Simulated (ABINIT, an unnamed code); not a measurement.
## Converging GW for MoSe2 (P6_3/mmc) in ABINIT

Wanted: a converged G0W0 gap of MoSe2 (P6_3/mmc), or an estimate of the limit.

Method: PBE and many-body steps on it, plane waves, in ABINIT 10.8.3.

The database entry behind the starting cell has ideal inner coordinates that were not refined, so it need not match the best structure at ambient conditions.

### 1. Set-up

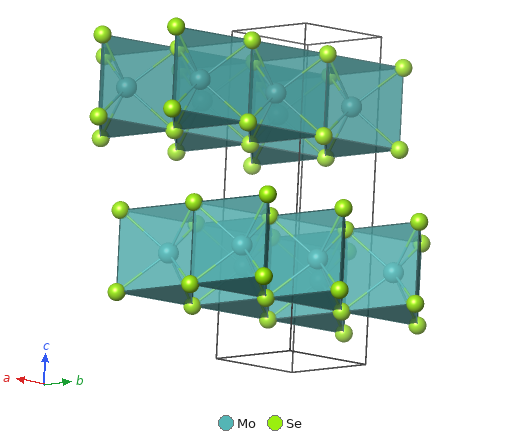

Start, viewed from a free direction; molybdenum teal, selenium green. 3×2×1 cells are drawn. Some periodic images of atoms are drawn too.

The cell and positions come from the Crystallography Open Database and are kept as given unless a step says otherwise.

### 2. Empty states on the mesh, 3×3×1 mesh, 299 bands

This step: ABINIT 10.8.3; DFT, PBE, plane waves, norm-conserving pseudopotentials.

The sums over transitions need many empty states on a uniform mesh; this step solves for them.

The input, run.abi:

```
acell 3*1.0 Angstrom
rprim 
  3.287999999975 0.000000000006 0.000000000000
  -1.643999999993 2.847491527619 0.000000000000
  0.000000000000 0.000000000000 12.900000000000
ntypat 2
znucl 42 34
natom 6
typat 1 1 2 2 2 2
xred 
  0.333333333333 0.666666666667 0.250000000000
  0.666666666667 0.333333333333 0.750000000000
  0.333333333333 0.666666666667 0.625000000000
  0.666666666667 0.333333333333 0.125000000000
  0.333333333333 0.666666666667 0.875000000000
  0.666666666667 0.333333333333 0.375000000000
pp_dirpath "pseudos"
pseudos "Mo.upf, Se.upf"
ecut 48
ngkpt 3 3 1
nshiftk 1
shiftk 0 0 0
kptopt 1
chksymbreak 0
iscf -2
irdden 1
istwfk *1
nband 299
nbdbuf 26
tolwfr 1e-09
nstep 60
prtvol 0
indata_prefix "in"
outdata_prefix "out"
tmpdata_prefix "tmp"
```

Launch:

```sh
$ OMP_NUM_THREADS=1 mpirun -n 3 abinit run.abi > log
```

Numbers of over 12 decimals in the logs are rounded to 6 here.

Log:

```text
.Version 10.8.3 of ABINIT. v10.8.2 released Aug 2026.

 Symmetries : space group P6_3/m m c (#194); Bravais hP (primitive hexag.)
[... echo of the input left out ...]
== DATASET  1 ==================================================================
-   mpi_nproc: 3, omp_nthreads: 1 (-1 if OMP is not activated)

--- !DatasetInfo
iteration_state: {dtset: 1, }
dimensions: {natom: 6, nkpt: 3, mband: 299, nsppol: 1, nspinor: 1, nspden: 1, mpw: 12966, }
cutoff_energies: {ecut:  48.0, pawecutdg:  -1.0, }
[...]
3.05247    3.05633    3.05633    3.06458    3.06458    3.07495    3.09185    3.09673
   3.09673    3.10367    3.14294    3.16540    3.16571    3.17838    3.19591    3.19713
   3.20187    3.20879    3.21305
 prteigrs : prtvol=0 or 1, do not print more k-points.

== END DATASET(S) ==============================================================
================================================================================

 -outvars: echo values of variables after computation  --------
            nband         299
             nkpt           3
          spgroup         194
 [... the other variables as echoed above ...]

 Calculation completed.
```

Elapsed: 3.9 min, on 3 MPI ranks of Arm Neoverse V1, shared host; peak memory 0.5 GiB; 12 min of CPU time.

Numbers from this step:

```
gap                                                           : 0.8933 eV
k of the valence top                                          : 0, 0, 0
k of the conduction bottom                                    : 0.3333, 0.3333, 0
least direct gap                                              : 1.376 eV
k points computed                                             : 3
lowest point of the top converged band, above the valence top : 71.0868 eV
```

On this mesh the gap is 0.893 eV.

The density comes from a self-consistent run that is not shown.

### 3. Screening, 3×3×1 mesh, 88 bands, screening to 59.9 eV

The RPA dielectric matrix is built and inverted for each q.

This step: RPA screening on PBE, plane waves, norm-conserving pseudopotentials.

run.abi, as its differences from that of step 2:

```diff
@@ -24,10 +24,11 @@
 chksymbreak 0
-iscf -2
-irdden 1
 istwfk *1
-nband 299
-nbdbuf 26
-tolwfr 1e-09
-nstep 60
-prtvol 0
+occopt 1
+irdwfk 1
+optdriver 3
+nband 88
+ecuteps 2.2
+inclvkb 2
+awtr 1
+symchi 1
 indata_prefix "in"
```

Launch:

```sh
$ OMP_NUM_THREADS=1 mpirun -n 4 abinit run.abi > log
```

Log:

```text
.Version 10.8.3 of ABINIT. v10.8.2 released Aug 2026.

 Symmetries : space group P6_3/m m c (#194); Bravais hP (primitive hexag.)
[... echo of the input left out ...]
== DATASET  1 ==================================================================
-   mpi_nproc: 4, omp_nthreads: 1 (-1 if OMP is not activated)

--- !DatasetInfo
iteration_state: {dtset: 1, }
dimensions: {natom: 6, nkpt: 3, mband: 88, nsppol: 1, nspinor: 1, nspden: 1, mpw: 12966, }
cutoff_energies: {ecut:  48.0, pawecutdg:  -1.0, }
electrons: {nelect:   1.24000000E+02, charge:   0.00000000E+00, occopt:   1.00000000E+00, tsmear:   1.00000000E-02, }

 SCREENING: Calculation of the susceptibility and dielectric matrices

 Based on a program developped by R.W. Godby, V. Olevano, G. Onida, and L. Reining.
 Incorporated in ABINIT by V. Olevano, G.-M. Rignanese, and M. Torrent.
.Using double precision arithmetic ; gwpc =  8

[... cell and pseudopotentials left out ...]
--------------------------------------------------------------------------------

 ==== K-mesh for the wavefunctions ====
 Number of points in the irreducible wedge :     3
[... list of points left out ...]
 Together with 24 symmetry operations and time-reversal symmetry
 yields     9 points in the full Brillouin Zone.

 ==== Q-mesh for the screening function ====
 Number of points in the irreducible wedge :     3
[... list of points left out ...]
 Together with 24 symmetry operations and time-reversal symmetry
 yields     9 points in the full Brillouin Zone.

 setmesh: FFT mesh size selected  =    24x   24x   96
          total number of points  =        55296

 vcoul_init : cutoff-mode = AUXILIARY_FUNCTION
 q-points for optical limit:   1
     1)      0.000010    0.000020    0.000030

- screening: taking advantage of time-reversal symmetry
- Maximum band index for partially occupied states nbvw = 62
- Remaining bands to be divided among processors   nbcw = 26
- Number of bands treated by each node ~6

 Number of electrons calculated from density =  124.0000; Expected =  124.0000
 average of density, n =  0.152139
 r_s =    1.1620
 omega_plasma =   37.6250 [eV]

 calculating chi0 at frequencies [eV] :
  1    0.000000E+00    0.000000E+00
  2    0.000000E+00    3.762497E+01

--------------------------------------------------------------------------------
  q-point number  1        q = ( 0.000000, 0.000000, 0.000000) [r.l.u.]
--------------------------------------------------------------------------------
[... chi0 elements left out ...]
 For q-point:  0.000010 0.000020 0.000030
  dielectric constant =  19.0784
  dielectric constant without local fields =  20.8756

  Average fulfillment of the sum rule on Im[epsilon] for q-point    1 :     25.58  [%]
[... wings left out ...]
  q-point number  2        q = ( 0.333333, 0.000000, 0.000000) [r.l.u.]
--------------------------------------------------------------------------------
[... chi0 elements left out ...]
  Average fulfillment of the sum rule on Im[epsilon] for q-point    2 :     20.05  [%]

 [... 1 further q-points ...]
```

Elapsed: 26 s, on 4 MPI ranks; peak memory 1.7 GiB; 1.7 min of CPU time.

Numbers from this step:

```
ε∞ with local fields, on this mesh, along the program's q direction : 19.08
the same without local fields                                       : 20.88
plasma frequency                                                    : 37.62 eV
plane waves in the screening matrix                                 : 125
```

Local fields lower ε∞ by 9 %. On a Γ-centred mesh this coarse the value itself is usually too large, while a short band sum pulls it down.

### 4. 88 bands, 59.9 eV

The self-energy is evaluated for the states that the input lists, and the levels follow from it, in one-shot runs by the linearised quasiparticle equation.

This step: G0W0 on PBE, plane waves, norm-conserving pseudopotentials.

run.abi, as its differences from that of step 3:

```diff
@@ -27,8 +27,17 @@
 irdwfk 1
-optdriver 3
+optdriver 4
 nband 88
+gwcalctyp 0
+ecutsigx 48
+symsigma 1
+nkptgw 2
+kptgw 
+  0.0000000000 0.0000000000 0.0000000000
+  0.3333333333 0.3333333333 0.0000000000
+bdgw 
+  61 64
+  61 64
 ecuteps 2.2
-inclvkb 2
-awtr 1
-symchi 1
+irdscr 1
+ppmodel 1
 indata_prefix "in"
```

Log:

```text
.Version 10.8.3 of ABINIT. v10.8.2 released Aug 2026.

 Symmetries : space group P6_3/m m c (#194); Bravais hP (primitive hexag.)
[... echo of the input left out ...]
== DATASET  1 ==================================================================
-   mpi_nproc: 4, omp_nthreads: 1 (-1 if OMP is not activated)

--- !DatasetInfo
iteration_state: {dtset: 1, }
dimensions: {natom: 6, nkpt: 3, mband: 88, nsppol: 1, nspinor: 1, nspden: 1, mpw: 12966, }
cutoff_energies: {ecut:  48.0, pawecutdg:  -1.0, }
electrons: {nelect:   1.24000000E+02, charge:   0.00000000E+00, occopt:   1.00000000E+00, tsmear:   1.00000000E-02, }

 SIGMA: Calculation of the GW corrections

 Based on a program developped by R.W. Godby, V. Olevano, G. Onida, and L. Reining.
 Incorporated in ABINIT by V. Olevano, G.-M. Rignanese, and M. Torrent.
.Using double precision arithmetic ; gwpc =  8

[... cell and pseudopotentials left out ...]
--------------------------------------------------------------------------------

 ==== K-mesh for the wavefunctions ====
 Number of points in the irreducible wedge :     3
[... list of points left out ...]
 Together with 24 symmetry operations and time-reversal symmetry
 yields     9 points in the full Brillouin Zone.

 ==== Q-mesh for screening function ====
 Number of points in the irreducible wedge :     3
[... list of points left out ...]
 Together with 24 symmetry operations and time-reversal symmetry
 yields     9 points in the full Brillouin Zone.

 vcoul_init : cutoff-mode = AUXILIARY_FUNCTION
 q-points for optical limit:   1
     1)      0.000010    0.000020    0.000030
 setmesh: FFT mesh size selected  =    36x   36x  160
          total number of points  =       207360

 Number of electrons calculated from density =  124.0000; Expected =  124.0000
 average of density, n =  0.152139
 r_s =    1.1620
 omega_plasma =   37.6250 [eV]

 === KS Band Gaps ===
  >>>> For spin  1
   Minimum direct gap =   1.3759 [eV], located at k-point      :   0.3333  0.3333  0.0000
   Fundamental gap    =   0.8933 [eV], Top of valence bands at :   0.0000  0.0000  0.0000
                                       Bottom of conduction at :   0.3333  0.3333  0.0000
 SIGMA fundamental parameters:
 PLASMON POLE MODEL  1
 number of plane-waves for SigmaX                12965
 number of plane-waves for SigmaC and W            125
 number of plane-waves for wavefunctions         12965
 number of bands                                    88
 number of independent spin polarizations            1
 number of spinorial components                      1
 number of k-points in IBZ                           3
 number of q-points in IBZ                           3
 number of symmetry operations                      24
 number of k-points in BZ                            9
 number of q-points in BZ                            9
 number of frequencies for dSigma/dE                 9
 frequency step for dSigma/dE [eV]                0.25
 number of omega for Sigma on real axis              0
 max omega for Sigma on real axis  [eV]           0.00
 zcut for avoiding poles [eV]                     0.10

 EPSILON^-1 parameters (SCR file):
 dimension of the eps^-1 matrix on file            125
 dimension of the eps^-1 matrix used               125
 number of plane-waves for wavefunctions         12965
 number of bands                                    88
 number of q-points in IBZ                           3
 number of frequencies                               2
 number of real frequencies                          1
 number of imag frequencies                          1

 matrix elements of self-energy operator (all in [eV])

 Perturbative Calculation

--- !SelfEnergy_ee
iteration_state: {dtset: 1, }
kpoint     : [   0.000,    0.000,    0.000, ]
spin       : 1
KS_gap     :    2.414
QP_gap     :    3.020
Delta_QP_KS:    0.606
data: !SigmaeeData |
     Band     E0 <VxcDFT>   SigX SigC(E0)      Z dSigC/dE  Sig(E)    E-E0       E
       61   8.363 -14.845 -17.268   3.236   0.805  -0.242 -14.190   0.654   9.018
       62   9.239 -16.940 -17.760   2.137   0.786  -0.272 -15.905   1.035  10.273
       63  11.653 -16.438 -11.846  -2.543   0.800  -0.250 -14.798   1.640  13.294
       64  11.653 -16.438 -11.846  -2.543   0.800  -0.250 -14.798   1.640  13.294

--- !SelfEnergy_ee
iteration_state: {dtset: 1, }
kpoint     : [   0.333,    0.333,    0.000, ]
spin       : 1
KS_gap     :    1.376
QP_gap     :    1.939
Delta_QP_KS:    0.563
data: !SigmaeeData |
     Band     E0 <VxcDFT>   SigX SigC(E0)      Z dSigC/dE  Sig(E)    E-E0       E
       61   8.583 -16.294 -17.494   2.388   0.783  -0.278 -15.365   0.929   9.512
       62   8.756 -16.800 -17.932   2.407   0.782  -0.278 -15.802   0.997   9.753
       63  10.132 -17.558 -12.754  -2.801   0.779  -0.284 -15.998   1.560  11.692
       64  10.132 -17.558 -12.754  -2.801   0.779  -0.284 -15.998   1.560  11.692

== END DATASET(S) ==============================================================
================================================================================

 -outvars: echo values of variables after computation  --------
           etotal      0.0000000000E+00
            nband          88
             nkpt           3
          spgroup         194
 [... the other variables as echoed above ...]

 Calculation completed.
```

Elapsed: 8.8 s, on 4 MPI ranks; peak memory 1.4 GiB.

This step gave:

```yaml
g0w0_gap_on_the_points_computed: 1.419 eV
starting_gap_on_the_mesh: 0.8933 eV
k_of_the_valence_top: 0, 0, 0
k_of_the_conduction_bottom: 0.3333, 0.3333, 0
z_at_the_valence_top: 0.786
z_at_the_conduction_bottom: 0.779
least_direct_g0w0_gap_on_the_computed_points: 1.939 eV
```

The gap on the mesh goes from 0.89 eV to 1.42 eV, a correction of +0.53 eV.

### 5. Screening, 3×3×1 mesh, 148 bands, screening to 114.3 eV

This step: RPA screening on PBE, plane waves, norm-conserving pseudopotentials.

run.abi, as its differences from that of step 4:

```diff
@@ -27,17 +27,8 @@
 irdwfk 1
-optdriver 4
-nband 88
-gwcalctyp 0
-ecutsigx 48
-symsigma 1
-nkptgw 2
-kptgw 
-  0.0000000000 0.0000000000 0.0000000000
-  0.3333333333 0.3333333333 0.0000000000
-bdgw 
-  61 64
-  61 64
-ecuteps 2.2
-irdscr 1
-ppmodel 1
+optdriver 3
+nband 148
+ecuteps 4.2
+inclvkb 2
+awtr 1
+symchi 1
 indata_prefix "in"
```

Log:

```text
.Version 10.8.3 of ABINIT. v10.8.2 released Aug 2026.

 Symmetries : space group P6_3/m m c (#194); Bravais hP (primitive hexag.)
[... echo of the input left out ...]
== DATASET  1 ==================================================================
-   mpi_nproc: 4, omp_nthreads: 1 (-1 if OMP is not activated)

--- !DatasetInfo
iteration_state: {dtset: 1, }
dimensions: {natom: 6, nkpt: 3, mband: 148, nsppol: 1, nspinor: 1, nspden: 1, mpw: 12966, }
cutoff_energies: {ecut:  48.0, pawecutdg:  -1.0, }
electrons: {nelect:   1.24000000E+02, charge:   0.00000000E+00, occopt:   1.00000000E+00, tsmear:   1.00000000E-02, }

 SCREENING: Calculation of the susceptibility and dielectric matrices

 Based on a program developped by R.W. Godby, V. Olevano, G. Onida, and L. Reining.
 Incorporated in ABINIT by V. Olevano, G.-M. Rignanese, and M. Torrent.
.Using double precision arithmetic ; gwpc =  8

[... cell and pseudopotentials left out ...]
--------------------------------------------------------------------------------

 ==== K-mesh for the wavefunctions ====
 Number of points in the irreducible wedge :     3
[... list of points left out ...]
 Together with 24 symmetry operations and time-reversal symmetry
 yields     9 points in the full Brillouin Zone.

 ==== Q-mesh for the screening function ====
 Number of points in the irreducible wedge :     3
[... list of points left out ...]
 Together with 24 symmetry operations and time-reversal symmetry
 yields     9 points in the full Brillouin Zone.

 setmesh: FFT mesh size selected  =    24x   24x  100
          total number of points  =        57600

 vcoul_init : cutoff-mode = AUXILIARY_FUNCTION
 q-points for optical limit:   1
     1)      0.000010    0.000020    0.000030

- screening: taking advantage of time-reversal symmetry
- Maximum band index for partially occupied states nbvw = 62
- Remaining bands to be divided among processors   nbcw = 86
- Number of bands treated by each node ~21

 Number of electrons calculated from density =  124.0000; Expected =  124.0000
 average of density, n =  0.152139
 r_s =    1.1620
 omega_plasma =   37.6250 [eV]

 calculating chi0 at frequencies [eV] :
  1    0.000000E+00    0.000000E+00
  2    0.000000E+00    3.762497E+01

--------------------------------------------------------------------------------
  q-point number  1        q = ( 0.000000, 0.000000, 0.000000) [r.l.u.]
--------------------------------------------------------------------------------
[... chi0 elements left out ...]
 For q-point:  0.000010 0.000020 0.000030
  dielectric constant =  18.6494
  dielectric constant without local fields =  21.0088

  Average fulfillment of the sum rule on Im[epsilon] for q-point    1 :     35.21  [%]
[... wings left out ...]
  q-point number  2        q = ( 0.333333, 0.000000, 0.000000) [r.l.u.]
--------------------------------------------------------------------------------
[... chi0 elements left out ...]
  Average fulfillment of the sum rule on Im[epsilon] for q-point    2 :     33.03  [%]

 [... 1 further q-points ...]
```

It took 72 s on 4 MPI ranks; peak memory 1.8 GiB.

This step gave:

```
ε∞ with local fields, on this mesh, along the program's q direction : 18.65
the same without local fields                                       : 21.01
plasma frequency                                                    : 37.62 eV
plane waves in the screening matrix                                 : 329
```

(Part 1 of 2 ends here.)

[Paths, hosts, dates, memory and timing lines, banners, echoed tables and standing remarks are left out of the program output.]

[Logs are printed without paths, hosts, clocks, repeated set-up lines and the standing remarks that a program may print on its own settings, such as how far it seeks lower states.]

[Runs of the session that timed out or met a known fault of the program may be left out.]

[Hosts, paths, dates, database ids (printed as entryN), source tags and the programs' standing remarks are cut or masked in the printed files.]

[G0W0 gaps are taken among the corrected bands and points alone; a level outside them can change the order at an edge.]

[Where the unnamed code stands beside ABINIT at settings called matched, ABINIT's density can come from a denser mesh and the files from another edition; pairs whose starting gaps differed by over 0.03 eV were left out, so agreement reads better than it is.]
